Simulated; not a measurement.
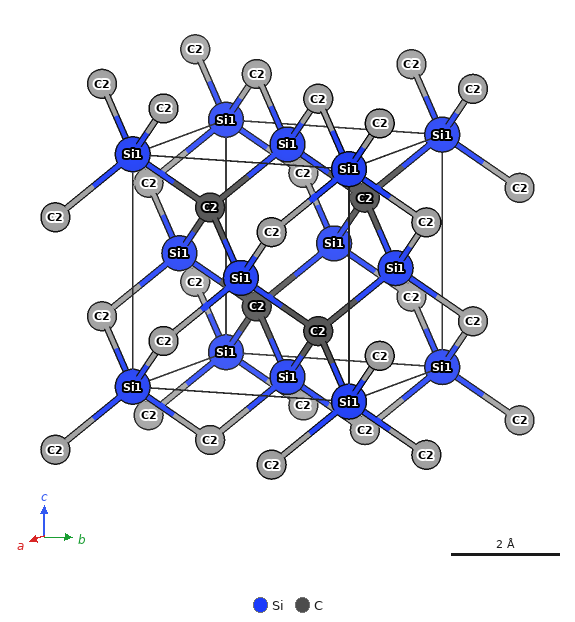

Fig. 1: The input geometry (ball-and-stick view of the cell 4 times as large as that of the calculation, set on its symmetry axes, seen slightly off an axis; neighbours outside the cell are drawn fainter; atoms are numbered from 1 in the order of the input). Near neighbours in the crystal (not all of them lie inside the picture): Si has 4 C at 1.90 Å; C has 4 Si at 1.90 Å.

**Phonon calculation of SiC (part 1 of 2)**

SiC (F-43m, 2 atoms in the cell), computed with DFT, PBEsol, all-electron LAPW, no spin polarisation.

The structure derives from an entry of the Crystallography Open Database. Figures and captions count atoms from 1; the log counts them from 0 in places.

**The input**
```yaml
crystal:
  lattice:
    - [0.0, 2.18925312739, 2.18925312739]
    - [2.18925312739, 0.0, 2.18925312739]
    - [2.18925312739, 2.18925312739, 0.0]
  atoms:
    - { symbol: Si, position: [0.0, 0.0, 0.0] }
    - { symbol: C, position: [0.75, 0.75, 0.75] }
kpoints:
  mp_grid: { grid: [10, 10, 10] }
scf:
  occupations: { method: tetrahedron_uncorrected }
hamiltonian:
  xc: pbesol
  pseudopotentials: { kind: all_electron, lapw: { basis_error: 0.001 } }
phonons:
  qmesh: [2, 2, 2]
  qpath:
    path:
      - [0.0, 0.0, 0.0]
      - [-0.5, -0.5, 0.0]
      - [-0.375, -0.375, 0.25]
      - [-0.375, 0.0, 0.375]
      - [0.0, 0.0, 0.0]
      - [0.0, 0.0, 0.5]
      - [-0.5, -0.25, 0.25]
      - [-0.5, -0.5, 0.0]
    npoints: 6
  temperatures: { t_min: 0, t_max: 1000, t_step: 100 }
basis:
  xc_grid: 2
```

Machine: 2 threads of AMD EPYC (Zen 5), 16 GiB of memory available, shared host.

Run as:
```bash
dft run input.yaml --threads 2 --pin off --max-ram 5120MiB --backend cpu --events-out ev --progress --plain --runs-dir out
```

**Output**
```
LAPW: plane waves up to 9.844 Å⁻¹, error target 1.0e-3 eV per atom; small_component_spin mean_spin; C in spheres of 0.858 Å, 6 of its electrons in bands, Dirac shells []; Si in spheres of 0.981 Å, 12 of its electrons in bands, Dirac shells [] (how accurate: hamiltonian.pseudopotentials.lapw.basis_error, Limitations)
Engine: dft, x86_64-unknown-linux-gnu
Pseudopotentials: kind: all_electron
Pseudopotential: Si, LAPW, valence charge 12, lapw/all_electron/scalar/gaussian/Si, Koelling and Harmon's equation, gaussian nucleus
Pseudopotential: C, LAPW, valence charge 6, lapw/all_electron/scalar/gaussian/C, Koelling and Harmon's equation, gaussian nucleus
Functional definition: PBEsol
  exchange = pbesol_x
  correlation = pbesol_c
davidson cushion auto → on  (no smearing: the cushion is to keep the highest requested band from converging to the state above it; pin scf.eigensolver.cushion to override)
Crystal: 4 atoms, lattice volume = 41.971 Å³
Basis set: ecut = 369.2095069788203 eV, 673 PW (Γ), FFT grids on a1, a2, −a1+a2+a3, exchange–correlation at level 2
Bands: 26, of which v1, the nominal top of the filled ones, is band 18 counted from 1 (17 counted from 0)
Symmetry: 16 space group operations
k-points: 63 of 500 (time reversal used)
Non-local potential: Si, projectors of the file, none
Non-local potential: C, projectors of the file, none
Initial density: superposition of atomic densities (chi_scale 0.1, normalization cell, long waves kept (reshape's long-wave potential 0.00 eV rms))
Initial wavefunctions: plane waves of lowest kinetic energy (no species holds an atomic orbital)
Functional: x = pbesol(κ = 0.804, μ = 0.12345679012345678), c = pbesol(β = 0.046)
iter 1 solved again at ethr=2.67e-2 eV; its pass at ethr=1.00e-1 eV (dr2=9.62e0 eV) is discarded
SCF iter   1: F=—  HF=-17825.818188 eV  |F-HF|=—  |Δ(HF+E_count)|=         —  Δρ=1.38e-1  dr2=9.62e0  ethr=2.67e-2  ⟨swp⟩=2.0  Hψ=11126  notcnv=0
preconditioner: auto → none  [insulator: Δε(μ)=3.401 eV  Ē_g=14.634 eV  n_scr=14 (ndim 8)  ℏωp=22.9 eV  f_vac=0.000  ε∞_Penn≈3.5]
iter 2 solved again at ethr=1.16e-3 eV; its pass at ethr=2.67e-2 eV (dr2=4.17e-1 eV) is discarded
SCF iter   2: F=—  HF=-17822.438701 eV  |F-HF|=—  |Δ(HF+E_count)|=    3.38e0  Δρ=3.88e-2  dr2=4.18e-1  ethr=1.16e-3  ⟨swp⟩=2.0  Hψ=8693  notcnv=0
SCF iter   3: F=—  HF=-17822.216915 eV  |F-HF|=—  |Δ(HF+E_count)|=         —  Δρ=1.64e-2  dr2=6.62e-2  ethr=1.16e-3  ⟨swp⟩=3.0  Hψ=4969  notcnv=0
the basis was enlarged: its passes take 219.9 KiB over the memory plan, 2 of 2 planned eigensolver slots
SCF iter   4: F=—  HF=-17822.202069 eV  |F-HF|=—  |Δ(HF+E_count)|=   1.48e-2  Δρ=9.67e-4  dr2=2.67e-4  ethr=1.84e-4  ⟨swp⟩=2.0  Hψ=4284  notcnv=0
SCF iter   5: F=—  HF=-17822.202072 eV  |F-HF|=—  |Δ(HF+E_count)|=   3.38e-6  Δρ=1.63e-4  dr2=5.88e-6  ethr=7.41e-7  ⟨swp⟩=3.3  Hψ=5246  notcnv=0
SCF iter   6: F=—  HF=-17822.202076 eV  |F-HF|=—  |Δ(HF+E_count)|=   3.58e-6  Δρ=4.24e-5  dr2=4.67e-7  ethr=1.63e-8  ⟨swp⟩=3.0  Hψ=5120  notcnv=0
SCF iter   7: F=—  HF=-17822.202076 eV  |F-HF|=—  |Δ(HF+E_count)|=   1.57e-7  Δρ=2.20e-6  dr2=8.99e-10  ethr=1.30e-9  ⟨swp⟩=3.0  Hψ=5001  notcnv=0
SCF iter   8: F=-17822.202076 eV  HF=-17822.202076 eV  |F-HF|=3.64e-12  |Δ(HF+E_count)|=  8.73e-11  Δρ=1.28e-7  dr2=3.85e-12  ethr=4.81e-12 (applied; sched 2.50e-12)  ⟨swp⟩=3.2  Hψ=5237  notcnv=0
SCF 1 converged in 8 iterations: F = -17822.202076 eV  dr2 = 3.85e-12
Symmetry: 4 space group operations
k-points: 108 of 500 (time reversal used)
Initial density: handed on by an earlier stage of this run
Initial wavefunctions: plane waves of lowest kinetic energy (no species holds an atomic orbital; no wavefunctions were taken with the density)
iter 1 solved again at ethr=1.36e-6 eV; its pass at ethr=1.00e-1 eV (dr2=4.90e-4 eV) is discarded
SCF iter   1: F=—  HF=-17822.200779 eV  |F-HF|=—  |Δ(HF+E_count)|=         —  Δρ=1.10e-3  dr2=4.82e-4  ethr=1.36e-6  ⟨swp⟩=4.4  Hψ=24024  notcnv=0
preconditioner: auto → none  [insulator: Δε(μ)=1.185 eV  Ē_g=13.839 eV  n_scr=14 (ndim 8)  ℏωp=22.9 eV  f_vac=0.000  ε∞_Penn≈3.7]
SCF iter   2: F=—  HF=-17822.200657 eV  |F-HF|=—  |Δ(HF+E_count)|=   1.22e-4  Δρ=4.43e-4  dr2=1.15e-4  ethr=1.34e-6  ⟨swp⟩=3.0  Hψ=9039  notcnv=0  defer=1
SCF iter   3: F=—  HF=-17822.200627 eV  |F-HF|=—  |Δ(HF+E_count)|=   3.04e-5  Δρ=2.38e-4  dr2=1.44e-5  ethr=3.20e-7  ⟨swp⟩=3.0  Hψ=9033  notcnv=0
iter 4 solved again at ethr=3.95e-9 eV; its pass at ethr=3.99e-8 eV (dr2=1.42e-6 eV) is discarded
SCF iter   4: F=—  HF=-17822.200626 eV  |F-HF|=—  |Δ(HF+E_count)|=   8.07e-7  Δρ=8.28e-5  dr2=1.41e-6  ethr=3.95e-9  ⟨swp⟩=2.0  Hψ=13933  notcnv=0
SCF iter   5: F=—  HF=-17822.200626 eV  |F-HF|=—  |Δ(HF+E_count)|=   2.01e-7  Δρ=1.25e-5  dr2=3.07e-8  ethr=3.93e-9  ⟨swp⟩=2.3  Hψ=7374  notcnv=0  defer=1
SCF iter   6: F=-17822.200626 eV  HF=-17822.200626 eV  |F-HF|=6.55e-11  |Δ(HF+E_count)|=   1.03e-8  Δρ=1.30e-6  dr2=3.35e-10  ethr=8.53e-11  ⟨swp⟩=3.0  Hψ=8305  notcnv=0
SCF 2 converged in 6 iterations: F = -17822.200626 eV  dr2 = 3.35e-10
Symmetry: 2 space group operations
k-points: 141 of 500 (time reversal used)
iter 1 solved again at ethr=8.73e-7 eV; its pass at ethr=1.00e-1 eV (dr2=3.14e-4 eV) is discarded
SCF iter   1: F=—  HF=-17822.201222 eV  |F-HF|=—  |Δ(HF+E_count)|=         —  Δρ=9.81e-4  dr2=3.10e-4  ethr=8.73e-7  ⟨swp⟩=4.6  Hψ=31578  notcnv=0
preconditioner: auto → none  [insulator: Δε(μ)=1.229 eV  Ē_g=13.839 eV  n_scr=14 (ndim 8)  ℏωp=22.9 eV  f_vac=0.000  ε∞_Penn≈3.7]
iter 2 solved again at ethr=7.22e-8 eV; its pass at ethr=8.61e-7 eV (dr2=2.60e-5 eV) is discarded
SCF iter   2: F=—  HF=-17822.201115 eV  |F-HF|=—  |Δ(HF+E_count)|=   1.07e-4  Δρ=3.55e-4  dr2=2.59e-5  ethr=7.22e-8  ⟨swp⟩=2.0  Hψ=19444  notcnv=0
SCF iter   3: F=—  HF=-17822.201113 eV  |F-HF|=—  |Δ(HF+E_count)|=   2.02e-6  Δρ=8.68e-5  dr2=1.23e-6  ethr=7.21e-8  ⟨swp⟩=2.1  Hψ=9614  notcnv=0
SCF iter   4: F=—  HF=-17822.201113 eV  |F-HF|=—  |Δ(HF+E_count)|=   4.09e-7  Δρ=1.09e-5  dr2=2.40e-8  ethr=3.43e-9  ⟨swp⟩=3.0  Hψ=9995  notcnv=0
SCF iter   5: F=—  HF=-17822.201113 eV  |F-HF|=—  |Δ(HF+E_count)|=   1.12e-8  Δρ=2.70e-6  dr2=6.47e-9  ethr=6.67e-11  ⟨swp⟩=3.0  Hψ=11737  notcnv=0
SCF iter   6: F=-17822.201113 eV  HF=-17822.201113 eV  |F-HF|=2.00e-10  |Δ(HF+E_count)|=   1.67e-9  Δρ=8.85e-7  dr2=3.53e-10  ethr=1.80e-11  ⟨swp⟩=3.0  Hψ=11560  notcnv=0
SCF 3 converged in 6 iterations: F = -17822.201113 eV  dr2 = 3.53e-10
iter 1 solved again at ethr=3.24e-6 eV; its pass at ethr=1.00e-1 eV (dr2=1.17e-3 eV) is discarded
SCF iter   1: F=—  HF=-17822.201346 eV  |F-HF|=—  |Δ(HF+E_count)|=         —  Δρ=1.32e-3  dr2=1.16e-3  ethr=3.24e-6  ⟨swp⟩=4.2  Hψ=23209  notcnv=0
SCF iter   2: F=—  HF=-17822.200948 eV  |F-HF|=—  |Δ(HF+E_count)|=   3.97e-4  Δρ=4.26e-4  dr2=1.25e-4  ethr=3.23e-6  ⟨swp⟩=3.0  Hψ=8957  notcnv=0
iter 3 solved again at ethr=2.90e-8 eV; its pass at ethr=3.48e-7 eV (dr2=1.04e-5 eV) is discarded
SCF iter   3: F=—  HF=-17822.200910 eV  |F-HF|=—  |Δ(HF+E_count)|=   3.80e-5  Δρ=2.01e-4  dr2=1.05e-5  ethr=2.90e-8  ⟨swp⟩=2.0  Hψ=14778  notcnv=0
SCF iter   4: F=—  HF=-17822.200908 eV  |F-HF|=—  |Δ(HF+E_count)|=   2.38e-6  Δρ=6.72e-5  dr2=9.83e-7  ethr=2.90e-8  ⟨swp⟩=2.4  Hψ=7460  notcnv=0
SCF iter   5: F=—  HF=-17822.200908 eV  |F-HF|=—  |Δ(HF+E_count)|=   1.23e-7  Δρ=1.06e-5  dr2=3.58e-8  ethr=2.73e-9  ⟨swp⟩=3.0  Hψ=7953  notcnv=0
SCF iter   6: F=—  HF=-17822.200908 eV  |F-HF|=—  |Δ(HF+E_count)|=   5.17e-9  Δρ=2.45e-6  dr2=2.20e-9  ethr=9.95e-11  ⟨swp⟩=3.0  Hψ=8974  notcnv=0  defer=1
SCF iter   7: F=-17822.200908 eV  HF=-17822.200908 eV  |F-HF|=1.46e-11  |Δ(HF+E_count)|=  2.44e-10  Δρ=5.01e-7  dr2=6.24e-11  ethr=6.10e-12  ⟨swp⟩=3.0  Hψ=8785  notcnv=0  defer=1
SCF 4 converged in 7 iterations: F = -17822.200908 eV  dr2 = 6.24e-11
iter 1 solved again at ethr=2.46e-6 eV; its pass at ethr=1.00e-1 eV (dr2=8.84e-4 eV) is discarded
SCF iter   1: F=—  HF=-17822.201471 eV  |F-HF|=—  |Δ(HF+E_count)|=         —  Δρ=1.32e-3  dr2=8.78e-4  ethr=2.46e-6  ⟨swp⟩=4.3  Hψ=30587  notcnv=0
iter 2 solved again at ethr=1.08e-7 eV; its pass at ethr=2.44e-6 eV (dr2=3.90e-5 eV) is discarded
SCF iter   2: F=—  HF=-17822.201097 eV  |F-HF|=—  |Δ(HF+E_count)|=   3.74e-4  Δρ=3.75e-4  dr2=3.90e-5  ethr=1.08e-7  ⟨swp⟩=2.0  Hψ=19810  notcnv=0
SCF iter   3: F=—  HF=-17822.201085 eV  |F-HF|=—  |Δ(HF+E_count)|=   1.12e-5  Δρ=1.11e-4  dr2=2.10e-6  ethr=1.08e-7  ⟨swp⟩=3.0  Hψ=10511  notcnv=0
SCF iter   4: F=—  HF=-17822.201085 eV  |F-HF|=—  |Δ(HF+E_count)|=   2.71e-9  Δρ=1.74e-5  dr2=1.13e-7  ethr=5.83e-9  ⟨swp⟩=2.9  Hψ=9808  notcnv=0
SCF iter   5: F=—  HF=-17822.201085 eV  |F-HF|=—  |Δ(HF+E_count)|=   2.40e-9  Δρ=9.63e-6  dr2=6.70e-8  ethr=3.13e-10  ⟨swp⟩=3.0  Hψ=11851  notcnv=0
SCF iter   6: F=—  HF=-17822.201085 eV  |F-HF|=—  |Δ(HF+E_count)|=   2.11e-8  Δρ=1.97e-6  dr2=1.39e-9  ethr=1.86e-10  ⟨swp⟩=3.0  Hψ=11531  notcnv=0
SCF iter   7: F=-17822.201085 eV  HF=-17822.201085 eV  |F-HF|=1.27e-10  |Δ(HF+E_count)|=  1.64e-10  Δρ=4.82e-7  dr2=9.11e-11  ethr=4.58e-12 (applied; sched 3.86e-12)  ⟨swp⟩=3.0  Hψ=11422  notcnv=0
SCF 5 converged in 7 iterations: F = -17822.201085 eV  dr2 = 9.11e-11
Basis set: ecut = 369.2095069788203 eV, 675 PW (Γ), FFT grids on a1, a2, −a2+a3, exchange–correlation at level 2
Symmetry: 12 space group operations
k-points: 58 of 500 (time reversal used)
iter 1 solved again at ethr=2.67e-2 eV; its pass at ethr=1.00e-1 eV (dr2=9.62e0 eV) is discarded
SCF iter   1: F=—  HF=-17825.818188 eV  |F-HF|=—  |Δ(HF+E_count)|=         —  Δρ=1.38e-1  dr2=9.62e0  ethr=2.67e-2  ⟨swp⟩=2.0  Hψ=10230  notcnv=0
preconditioner: auto → none  [insulator: Δε(μ)=3.401 eV  Ē_g=14.636 eV  n_scr=16 (ndim 8)  ℏωp=22.9 eV  f_vac=0.000  ε∞_Penn≈3.5]
iter 2 solved again at ethr=1.16e-3 eV; its pass at ethr=2.67e-2 eV (dr2=4.17e-1 eV) is discarded
SCF iter   2: F=—  HF=-17822.438684 eV  |F-HF|=—  |Δ(HF+E_count)|=    3.38e0  Δρ=3.88e-2  dr2=4.18e-1  ethr=1.16e-3  ⟨swp⟩=2.0  Hψ=7995  notcnv=0
SCF iter   3: F=—  HF=-17822.216914 eV  |F-HF|=—  |Δ(HF+E_count)|=         —  Δρ=1.64e-2  dr2=6.62e-2  ethr=1.16e-3  ⟨swp⟩=3.0  Hψ=4578  notcnv=0
the basis was enlarged: its passes take 219.9 KiB over the memory plan, 2 of 2 planned eigensolver slots
SCF iter   4: F=—  HF=-17822.202069 eV  |F-HF|=—  |Δ(HF+E_count)|=   1.48e-2  Δρ=9.66e-4  dr2=2.66e-4  ethr=1.84e-4  ⟨swp⟩=2.0  Hψ=3944  notcnv=0
SCF iter   5: F=—  HF=-17822.202072 eV  |F-HF|=—  |Δ(HF+E_count)|=   3.01e-6  Δρ=1.63e-4  dr2=5.85e-6  ethr=7.40e-7  ⟨swp⟩=3.5  Hψ=4821  notcnv=0
SCF iter   6: F=—  HF=-17822.202076 eV  |F-HF|=—  |Δ(HF+E_count)|=   3.55e-6  Δρ=4.24e-5  dr2=4.66e-7  ethr=1.62e-8  ⟨swp⟩=3.0  Hψ=4731  notcnv=0
SCF iter   7: F=—  HF=-17822.202076 eV  |F-HF|=—  |Δ(HF+E_count)|=   1.57e-7  Δρ=2.23e-6  dr2=9.37e-10  ethr=1.29e-9  ⟨swp⟩=3.0  Hψ=4616  notcnv=0
SCF iter   8: F=-17822.202076 eV  HF=-17822.202076 eV  |F-HF|=2.18e-11  |Δ(HF+E_count)|=  2.18e-11  Δρ=2.11e-7  dr2=1.61e-11  ethr=4.81e-12 (applied; sched 2.60e-12)  ⟨swp⟩=3.2  Hψ=4857  notcnv=0
SCF 6 converged in 8 iterations: F = -17822.202076 eV  dr2 = 1.61e-11
iter 1 solved again at ethr=9.99e-7 eV; its pass at ethr=1.00e-1 eV (dr2=3.60e-4 eV) is discarded
```

Time and hardware: the run behind this took 85 s on 2 threads of AMD EPYC 9R45 (Zen 5). The machine was shared, and the program was a development build.
